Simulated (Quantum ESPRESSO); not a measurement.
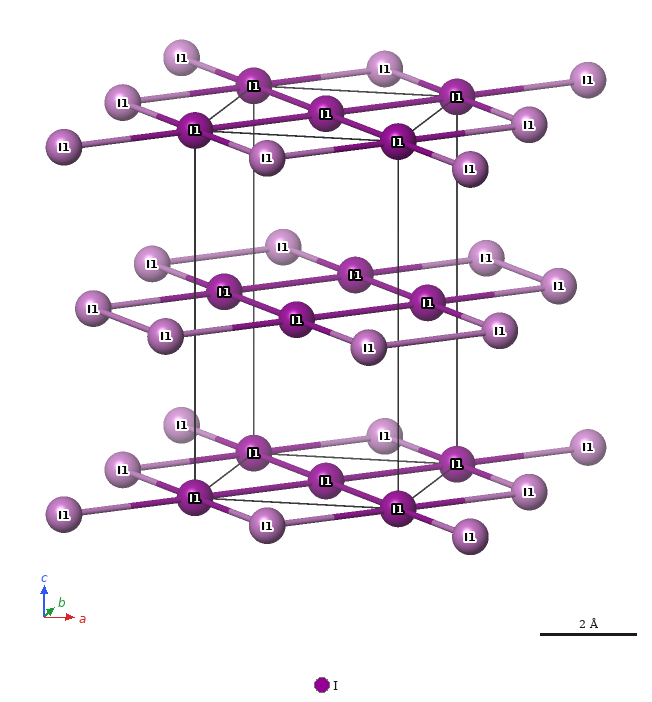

Fig. 1: The structure as given in the input (ball-and-stick view of the cell 4 times as large as that of the calculation, set on its symmetry axes, seen slightly off an axis; neighbours outside the cell are drawn fainter; atoms are numbered from 1 in the order of the input). Near neighbours in the crystal (not all of them lie inside the picture): I has 4 I at 3.23 Å.

## Relaxation of cell and atoms of I (part 1 of 2)

I (1 atom in the cell), computed with Kohn-Sham DFT of a periodic cell, rev-vdW-DF2, PseudoDojo 0.4.1 SR PBE standard, no spin polarisation (Quantum ESPRESSO 7.5).

The structure derives from a Materials Project entry.

Input
```
&CONTROL
  calculation = 'vc-relax'
  prefix = 'pwscf'
  outdir = './tmp'
  pseudo_dir = './pseudo'
  tprnfor = .true.
  tstress = .true.
  disk_io = 'low'
  nstep = 40
  forc_conv_thr = 0.0004
  etot_conv_thr = 1d-05
/
&SYSTEM
  ibrav = 0
  nat = 1
  ntyp = 1
  ecutwfc = 70
  nbnd = 9
  input_dft = 'vdw-df2-b86r'
  occupations = 'smearing'
  smearing = 'fd'
  degauss = 0.00367493
/
&ELECTRONS
  conv_thr = 2d-10
  electron_maxstep = 120
  mixing_beta = 0.5
/
&IONS
  ion_dynamics = 'bfgs'
/
&CELL
  cell_dynamics = 'bfgs'
  press = 0
  press_conv_thr = 0.3
/
ATOMIC_SPECIES
I    126.9045 I.upf
CELL_PARAMETERS bohr
   0.0000000000    4.4703369572    7.3885270413
   4.1427435300    0.0000000000    7.3885270413
   4.1427435300    4.4703369572    0.0000000000
ATOMIC_POSITIONS bohr
I      0.0000000000    0.0000000000    0.0000000000
K_POINTS automatic
9 9 9 0 0 0
```

Hardware: 1 thread of Arm Neoverse V1, 24 GiB of memory available, shared host.

Command:
```bash
OMP_NUM_THREADS=1 pw.x -in pw.in > pw.out
```

Output
```
This program is part of the open-source Quantum ESPRESSO suite
     for quantum simulation of materials; please cite
         "P. Giannozzi et al., J. Phys.:Condens. Matter 21 395502 (2009);
         "P. Giannozzi et al., J. Phys.:Condens. Matter 29 465901 (2017);
         "P. Giannozzi et al., J. Chem. Phys. 152 154105 (2020);
          URL
     in publications or presentations arising from this work. More details at

     IMPORTANT: XC functional enforced from input :
     Exchange-correlation= VDW-DF2-B86R
                           (   1   4  26   0   2   0   0)
     Any further DFT definition will be discarded
     Please, verify this is what you really want

     Message from routine setup:
     using ibrav=0 with symmetry is DISCOURAGED, use correct ibrav instead

     G-vector sticks info
     --------------------
     sticks:   dense  smooth     PW     G-vecs:    dense   smooth      PW
     Sum        1085    1085    323                21627    21627    3545

     Using Slab Decomposition

     bravais-lattice index     =            0
     lattice parameter (alat)  =       8.6356  a.u.
     unit-cell volume          =     273.6631 (a.u.)^3
     number of atoms/cell      =            1
     number of atomic types    =            1
     number of electrons       =         7.00
     number of Kohn-Sham states=            9
     kinetic-energy cutoff     =      70.0000  Ry
     charge density cutoff     =     280.0000  Ry
     scf convergence threshold =      2.0E-10
     mixing beta               =       0.5000
     number of iterations used =            8  plain     mixing
     energy convergence thresh.=      1.0E-05
     force convergence thresh. =      4.0E-04
     press convergence thresh. =      3.0E-01
     Exchange-correlation= VDW-DF2-B86R
                           (   1   4  26   0   2   0   0)
     nstep                     =           40

     celldm(1)=   8.635638  celldm(2)=   0.000000  celldm(3)=   0.000000
     celldm(4)=   0.000000  celldm(5)=   0.000000  celldm(6)=   0.000000

     crystal axes: (cart. coord. in units of alat)
               a(1) = (   0.000000   0.517661   0.855586 )
               a(2) = (   0.479726   0.000000   0.855586 )
               a(3) = (   0.479726   0.517661   0.000000 )

     reciprocal axes: (cart. coord. in units 2 pi/alat)
               b(1) = ( -1.042261  0.965882  0.584395 )
               b(2) = (  1.042261 -0.965882  0.584395 )
               b(3) = (  1.042261  0.965882 -0.584395 )

     PseudoPot. # 1 for I  read from file:
     I.upf
     Pseudo is Norm-conserving + core correction, Zval =  7.0
     Generated using ONCVPSP code by D. R. Hamann
     Using radial grid of 1196 points,  6 beta functions with:
                l(1) =   0
                l(2) =   0
                l(3) =   1
                l(4) =   1
                l(5) =   2
                l(6) =   2

     atomic species   valence    mass     pseudopotential
     I                 7.00   126.90450     I ( 1.00)

      8 Sym. Ops., with inversion, found

   Cartesian axes

     site n.     atom                  positions (alat units)
         1        I      tau(   1) = (   0.0000000   0.0000000   0.0000000  )

     number of k points=   125  Fermi-Dirac smearing, width (Ry)=  0.0037

     Number of k-points >= 100: set verbosity='high' to print them.

     Dense  grid:    21627 G-vectors     FFT dimensions: (  45,  45,  36)

     Initial potential from superposition of free atoms

     starting charge       6.9999, renormalised to       7.0000

     %%%%%%%%%%%%%%%%%%%%%%%%%%%%%%%%%%%%%%%%%%%%%%%%%%%%%%%%%%%%%%%%%%%%%%%%
     %                                                                      %
     % You are using vdW-DF, which was implemented by the Thonhauser group. %
     % Please cite the following two papers that made this development      %
     % possible and the two reviews that describe the various versions:     %
     %                                                                      %
     %   T. Thonhauser et al., PRL 115, 136402 (2015).                      %
     %   T. Thonhauser et al., PRB 76, 125112 (2007).                       %
     %   K. Berland et al., Rep. Prog. Phys. 78, 066501 (2015).             %
     %   D.C. Langreth et al., J. Phys.: Condens. Matter 21, 084203 (2009). %
     %                                                                      %
     % If you are calculating stress with vdW-DF, please also cite:         %
     %                                                                      %
     %   R. Sabatini et al., J. Phys.: Condens. Matter 24, 424209 (2012).   %
     %                                                                      %
     %%%%%%%%%%%%%%%%%%%%%%%%%%%%%%%%%%%%%%%%%%%%%%%%%%%%%%%%%%%%%%%%%%%%%%%%

     %%%%%%%%%%%%%%%%%%%%%%%%%%%%%%%%%%%%%%%%%%%%%%%%%%%%%%%%%%%%%%%%%%%%%%%%
     %                                                                      %
     %  vdW-DF NEWS:                                                        %
     %                                                                      %
     %  * vdW-DF3 is now available. DOI: 10.1021/acs.jctc.0c00471           %
     %    use with input_dft = 'vdW-DF3-opt1' or 'vdW-DF3-opt2'             %
     %                                                                      %
     %  * Unscreened and range-separated hybrid vdW-DF-cx functionals       %
     %    DOI: 10.1063/1.4986522 and 10.1088/1361-648X/ac2ad2               %
     %    use with input_dft = 'vdW-DF-cx0'    and 'vdW-DF-ahcx'            %
     %  * Unscreened and range-separated hybrid vdW-DF2-b86r functionals    %
     %    DOI: 10.1063/1.4986522 and DOI: 10.1103/PhysRevX.12.041003        %
     %    use with input_dft = 'vdW-DF2-br0' and 'vdW-DF2-ahbr'             %
     %                                                                      %
     %%%%%%%%%%%%%%%%%%%%%%%%%%%%%%%%%%%%%%%%%%%%%%%%%%%%%%%%%%%%%%%%%%%%%%%%

     Starting wfcs are    4 randomized atomic wfcs +    5 random wfcs

     Self-consistent Calculation

     iteration #  1     ecut=    70.00 Ry     beta= 0.50
     Davidson diagonalization with overlap
     ethr =  1.00E-02,  avg # of iterations =  7.0

     Threshold (ethr) on eigenvalues was too large:
     Diagonalizing with lowered threshold

     Davidson diagonalization with overlap
     ethr =  1.00E-04,  avg # of iterations =  4.0

     total energy              =     -25.88759390 Ry
     estimated scf accuracy    <       0.00706174 Ry

     iteration #  2     ecut=    70.00 Ry     beta= 0.50
     Davidson diagonalization with overlap
     ethr =  1.01E-04,  avg # of iterations =  1.0

     total energy              =     -25.88774126 Ry
     estimated scf accuracy    <       0.00075018 Ry

     iteration #  3     ecut=    70.00 Ry     beta= 0.50
     Davidson diagonalization with overlap
     ethr =  1.07E-05,  avg # of iterations =  3.1

     total energy              =     -25.88785472 Ry
     estimated scf accuracy    <       0.00001303 Ry

     iteration #  4     ecut=    70.00 Ry     beta= 0.50
     Davidson diagonalization with overlap
     ethr =  1.86E-07,  avg # of iterations =  2.8

     total energy              =     -25.88785642 Ry
     estimated scf accuracy    <       0.00000125 Ry

     iteration #  5     ecut=    70.00 Ry     beta= 0.50
     Davidson diagonalization with overlap
     ethr =  1.78E-08,  avg # of iterations =  1.4

     total energy              =     -25.88785651 Ry
     estimated scf accuracy    <       0.00000001 Ry

     iteration #  6     ecut=    70.00 Ry     beta= 0.50
     Davidson diagonalization with overlap
     ethr =  1.61E-10,  avg # of iterations =  2.1

     total energy              =     -25.88785652 Ry
     estimated scf accuracy    <          3.9E-10 Ry

     iteration #  7     ecut=    70.00 Ry     beta= 0.50
     Davidson diagonalization with overlap
     ethr =  5.53E-12,  avg # of iterations =  2.1

     End of self-consistent calculation

     Number of k-points >= 100: set verbosity='high' to print the bands.

     the Fermi energy is     3.8727 ev

!    total energy              =     -25.88785652 Ry
     estimated scf accuracy    <          3.0E-11 Ry
     smearing contrib. (-TS)   =      -0.00037813 Ry
     internal energy E=F+TS    =     -25.88747839 Ry

     The total energy is F=E-TS. E is the sum of the following terms:
     one-electron contribution =       0.89243576 Ry
     hartree contribution      =       2.33486917 Ry
     xc contribution           =      -7.91172045 Ry
     ewald contribution        =     -21.20306287 Ry

     convergence has been achieved in   7 iterations

     Forces acting on atoms (cartesian axes, Ry/au):

     atom    1 type  1   force =     0.00000000    0.00000000    0.00000000

     Total force =     0.000000     Total SCF correction =     0.000000

     Computing stress (Cartesian axis) and pressure

          total   stress  (Ry/bohr**3)                   (kbar)     P=       -3.17
   0.00000181   0.00000000   0.00000000            0.27        0.00        0.00
  -0.00000000  -0.00000553  -0.00000000           -0.00       -0.81       -0.00
   0.00000000  -0.00000000  -0.00006103            0.00       -0.00       -8.98

     BFGS Geometry Optimization
     Energy error            =      2.6E-05 Ry
     Gradient error          =      0.0E+00 Ry/Bohr
     Cell gradient error     =      9.0E+00 kbar

     number of scf cycles    =   1
     number of bfgs steps    =   0

     enthalpy           new  =     -25.8878565178 Ry

     new trust radius        =       0.0050476729 bohr
     new conv_thr            =       0.0000000002 Ry

     new unit-cell volume =    273.22015 a.u.^3 (    40.48705 Ang^3 )
     density =      5.20487 g/cm^3

CELL_PARAMETERS (bohr)
   0.000000000   4.469719356   7.377254781
   4.142930890  -0.000000000   7.377254781
   4.142930890   4.469719356   0.000000000

ATOMIC_POSITIONS (bohr)
I                0.0000000000        0.0000000000        0.0000000000

     NEW-OLD atomic charge density approx. for the potential
     New effective cutoffs (rho, wfc):  280.15   70.21

     Self-consistent Calculation

     iteration #  1     ecut=    70.00 Ry     beta= 0.50
     Davidson diagonalization with overlap
     ethr =  1.00E-06,  avg # of iterations =  2.0

     Threshold (ethr) on eigenvalues was too large:
     Diagonalizing with lowered threshold

     Davidson diagonalization with overlap
     ethr =  3.24E-10,  avg # of iterations =  3.9

     total energy              =     -25.88788199 Ry
     estimated scf accuracy    <       0.00000002 Ry

     iteration #  2     ecut=    70.00 Ry     beta= 0.50
     Davidson diagonalization with overlap
     ethr =  2.77E-10,  avg # of iterations =  1.0

     total energy              =     -25.88788199 Ry
     estimated scf accuracy    <          2.7E-09 Ry

     iteration #  3     ecut=    70.00 Ry     beta= 0.50
     Davidson diagonalization with overlap
     ethr =  3.89E-11,  avg # of iterations =  1.0

     End of self-consistent calculation

     Number of k-points >= 100: set verbosity='high' to print the bands.

     the Fermi energy is     3.8888 ev

!    total energy              =     -25.88788199 Ry
     estimated scf accuracy    <          1.7E-10 Ry
     smearing contrib. (-TS)   =      -0.00037788 Ry
     internal energy E=F+TS    =     -25.88750411 Ry

     The total energy is F=E-TS. E is the sum of the following terms:
     one-electron contribution =       0.91770450 Ry
     hartree contribution      =       2.32624713 Ry
     xc contribution           =      -7.91196023 Ry
     ewald contribution        =     -21.21949551 Ry

     convergence has been achieved in   3 iterations

     Forces acting on atoms (cartesian axes, Ry/au):

     atom    1 type  1   force =     0.00000000    0.00000000    0.00000000

     Total force =     0.000000     Total SCF correction =     0.000000

     Computing stress (Cartesian axis) and pressure

          total   stress  (Ry/bohr**3)                   (kbar)     P=       -3.08
   0.00000227   0.00000000   0.00000000            0.33        0.00        0.00
  -0.00000000  -0.00000524  -0.00000000           -0.00       -0.77       -0.00
   0.00000000  -0.00000000  -0.00005991            0.00       -0.00       -8.81

     Energy error            =      2.5E-05 Ry
     Gradient error          =      0.0E+00 Ry/Bohr
     Cell gradient error     =      8.8E+00 kbar
```

Run time: the rev-vdW-DF2 cell relaxation behind this took 14 min of wall time on one thread of Arm Neoverse V1. The machine was shared with other jobs, which can slow a run.
